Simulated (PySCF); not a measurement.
**H2O2 (hydrogen peroxide) at CCSDT(Q)/STO-3G**

Aim: the energy change on altering one bond length of H2O2 (hydrogen peroxide) at CCSDT(Q)/STO-3G, from 2 runs. 

The results are computed with PySCF 2.14.0.

8 further runs of the same task are left out: 8 set aside as unsound or not needed.

**What is known from experiment.**

Hydrogen peroxide is a twisted chain in which a single O–O bond joins two hydroxyl groups turned out of a common plane. In the gas the O–O bond is 1.4518 ± 0.0006 Å long and the O–H bond 0.962 ± 0.001 Å, with an H–O–O angle of 100.0 ± 0.1° and a dihedral angle of 113.7 ± 0.2° [2]. These are equilibrium parameters, fitted to the rotational constants of HOOH, HOOD and DOOD after coupled-cluster corrections for vibration [2]. They can be compared directly with a computed minimum, though they are not wholly independent of theory.

The measured rotational constants describe the vibrating molecule. For the ground state of HOOH, A, B and C are 301730.35, 26168.41 and 25158.11 MHz, and for DOOD 165084.51, 23328.73 and 22018.50 MHz, all quoted from earlier work [2]. Vibrational averaging places them below the constants of the static equilibrium structure, so a calculation at the minimum should give larger ones.

The two hydroxyl groups can also tunnel through the trans barrier between mirror-image forms, which splits the ground state. In HOOD, studied by submillimetre and far-infrared spectroscopy in a flowing gas of mixed isotopologues at room temperature, the splitting is 173461.54 ± 0.02 MHz [2], or roughly 6 cm⁻¹. The fit includes interaction between the two sublevels and gives each its own constants: A, B and C are 212836.71, 24848.38 and 23397.99 MHz in the lower, and 212665.34, 24812.97 and 23447.92 MHz in the upper, with fit uncertainties below 0.1 MHz [2]. A static calculation has no such splitting; it appears only when the torsional motion is solved on the potential. It also depends strongly on isotope, and in HOOH is roughly twice as large.

The infrared bands belong to H₂O₂ in ices and are doubtful as frequencies of the free molecule. After electron-irradiated water ice had been warmed to 170 K and most of the water had sublimed, the residue showed the asymmetric bend at 1389 cm⁻¹, the symmetric bend at 1454 cm⁻¹ and their combination at 2848 cm⁻¹ [3]. In the crystalline water ice at 12 K the combination band lay at 2851 ± 2 cm⁻¹ and was about 45 cm⁻¹ wide [3]. Hydrogen bonding stiffens the bends, the asymmetric one most, and so puts them well above their gas-phase positions. H₂¹⁸O₂, formed at 10 K in an ice grown from acetylene, ¹⁸O₂ and hydrogen atoms, absorbed at 832 and 1384 cm⁻¹ in reflection–absorption spectra [1]; the lower band is probably the O–O stretch.

Sources

[1] "Formation of complex molecules in translucent clouds: Acetaldehyde, vinyl alcohol, ketene, and ethanol via nonenergetic processing of C2H2 ice" (2020, arXiv:2002.06971)
[2] "Accidental Interaction in the Torsional Spectrum of Singly Deuterated Hydrogen Peroxide HOOD" (2021, arXiv:2105.09186)
[3] "Formation of Hydrogen, Oxygen, and Hydrogen Peroxide in Electron Irradiated Crystalline Water Ice" (2005, arXiv:astro-ph/0511548)

This is context; the session makes no direct comparison.

### 1 Starting point

H2O2 has 4 atoms, charge 0, and is taken as a singlet. SMILES: `OO`. The shape is that of a PBE0-D4/def2-TZVP optimisation.

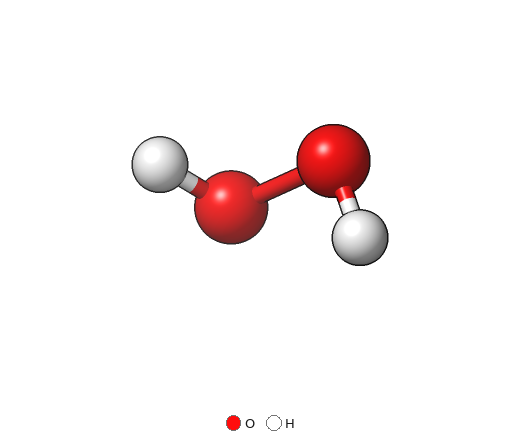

Viewed from a chosen angle; oxygen red, hydrogen white.

### 2 A single-point energy at CCSDT(Q)/STO-3G

The input, geometry.xyz:

```xyz
4

O     -0.486800    -0.581100     0.030600
O      0.048300     0.728400     0.206900
H      0.186400    -1.117000     0.467400
H      0.252100     0.969800    -0.704900
```

The input, calc.py:

```python
from pyscf import gto, cc

mol = gto.M(
    atom='geometry.xyz',
    verbose=4,
    basis='sto-3g',
    spin=0,
    max_memory=1860,
)

calc0 = mol.RHF()
calc0.conv_tol = 1e-10
calc0.kernel()
if not calc0.converged:
    calc0 = calc0.newton().run(calc0.mo_coeff, calc0.mo_occ)

mycc = cc.CCSDT(calc0, frozen=2)
mycc.kernel()
e_bracket, e_q = mycc.ccsdt_q()
e_final = mycc.e_tot + e_q
print('Final energy', e_final)
```

Command:

```bash
$ OMP_NUM_THREADS=1 python calc.py
```

Output:

```text
PySCF version 2.14.0

[INPUT] num. atoms = 4
[INPUT] num. electrons = 18
[INPUT] charge = 0
[INPUT] spin (= nelec alpha-beta = 2S) = 0
[INPUT] symmetry False subgroup None
[INPUT] Mole.unit = angstrom
[INPUT] Symbol           X                Y                Z      unit          X                Y                Z       unit  Magmom
[INPUT]  1 O     -0.486800000000  -0.581100000000   0.030600000000 AA   -0.919918677438  -1.098119850985   0.057825619412 Bohr   0.0
[INPUT]  2 O      0.048300000000   0.728400000000   0.206900000000 AA    0.091273771816   1.376476509133   0.390984335173 Bohr   0.0
[INPUT]  3 H      0.186400000000  -1.117000000000   0.467400000000 AA    0.352244949619  -2.110824081139   0.883257990622 Bohr   0.0
[INPUT]  4 H      0.252100000000   0.969800000000  -0.704900000000 AA    0.476399956003   1.832656395603  -1.332067945206 Bohr   0.0

nuclear repulsion = 37.2831187913281
number of shells = 8
number of NR pGTOs = 36
number of NR cGTOs = 12
basis = sto-3g
ecp = {}

[... 37 lines left out ...]
converged SCF energy = -148.760540624267
[... 16 lines left out ...]
WARN: A large `blksize` is being used, which may cause large memory consumption
[... 13 lines left out ...]
Init t2, MP2 energy = -148.836545058581  E_corr(MP2) -0.076004434314
[... 13 lines left out ...]
RCCSDT converged
[... 5 lines left out ...]
Final energy -148.86546748896617
```

Run time: 1.2 s. Hardware: 1 thread of Arm Neoverse V2, shared host; peak memory 0.12 GiB.

### 3 The distorted shape at the same level

The input, start.xyz:

```xyz
4
H2O2
O     -0.588706    -0.701807     0.486527
O     -0.053606     0.607693     0.662827
H      0.084494    -1.237707     0.923327
H      0.252100     0.969800    -0.704900
```

The input, input.py:

```python
from pyscf import gto, scf, cc

mol = gto.Mole()
mol.atom = 'start.xyz'
mol.charge = 0
mol.basis = 'sto-3g'
mol.max_memory = 1860
mol.verbose = 3
mol.build()

myscf = scf.RHF(mol)
myscf.conv_tol = 1e-10
myscf.kernel()
if not myscf.converged:
    myscf = myscf.newton().run(myscf.mo_coeff, myscf.mo_occ)

mycc = cc.CCSDT(myscf, frozen=2)
mycc.kernel()
e_bracket, e_q = mycc.ccsdt_q()
e_final = mycc.e_tot + e_q
print('Final energy', e_final)
```

Command:

```bash
$ OMP_NUM_THREADS=1 python input.py
```

Output:

```text
converged SCF energy = -148.657072260188
_make_eris_incore_RCCSDT

WARN: A large `blksize` is being used, which may cause large memory consumption
      for storing contraction intermediates. If memory is sufficient, consider using
      `pyscf.cc.rccsdt_highm.RCCSDT` instead.

RCCSDT converged
E(RCCSDT) = -148.8155215027704   E_corr = -0.158449242582455
E_corr(same-spin) = -0.00673781945949754
E_corr(oppo-spin) = -0.151711423122957
_make_eris_incore_RCCSDT
Final energy -148.81583977664087
```

Run time: 1.1 s. Hardware: 1 thread of Arm Neoverse V2, shared host; peak memory 0.1 GiB.

### 4 What came out

Level: CCSDT(Q)/STO-3G, 2 core orbitals frozen.

| quantity | value |
| --- | --- |
| first shape: total energy | -148.86547 Eh |
| first shape: dipole moment (Hartree–Fock density) | 1.57 D |
| first shape: HOMO energy (Hartree–Fock orbitals) | -9.92 eV |
| first shape: LUMO energy (Hartree–Fock orbitals) | 13.16 eV |
| first shape: HOMO–LUMO gap (Hartree–Fock orbitals) | 23.08 eV |
| first shape: correlation energy (2 core orbitals frozen) | -104.9 mEh |
| first shape: T1 diagnostic | 0.007 |
| distorted shape: total energy | -148.81584 Eh |
| distorted shape: dipole moment (Hartree–Fock density) | 1.39 D |
| distorted shape: HOMO energy (Hartree–Fock orbitals) | -9.30 eV |
| distorted shape: LUMO energy (Hartree–Fock orbitals) | 7.58 eV |
| distorted shape: HOMO–LUMO gap (Hartree–Fock orbitals) | 16.88 eV |
| distorted shape: correlation energy (2 core orbitals frozen) | -158.8 mEh |
| distorted shape: T1 diagnostic | 0.015 |
| energy change with the O2–H4 bond stretched from 0.965 to 1.447 Å | 1.350 eV |

In words: With the O2–H4 bond stretched from 0.965 to 1.447 Å the energy rises by 1.35 eV (130 kJ/mol). The first shape isn't relaxed at this level, so the change isn't measured from a minimum. The minimal basis adds a large error of its own. Mulliken charges (first shape) of the mean-field density run from -0.20 on O1 to +0.20 on H3; they depend strongly on the basis.
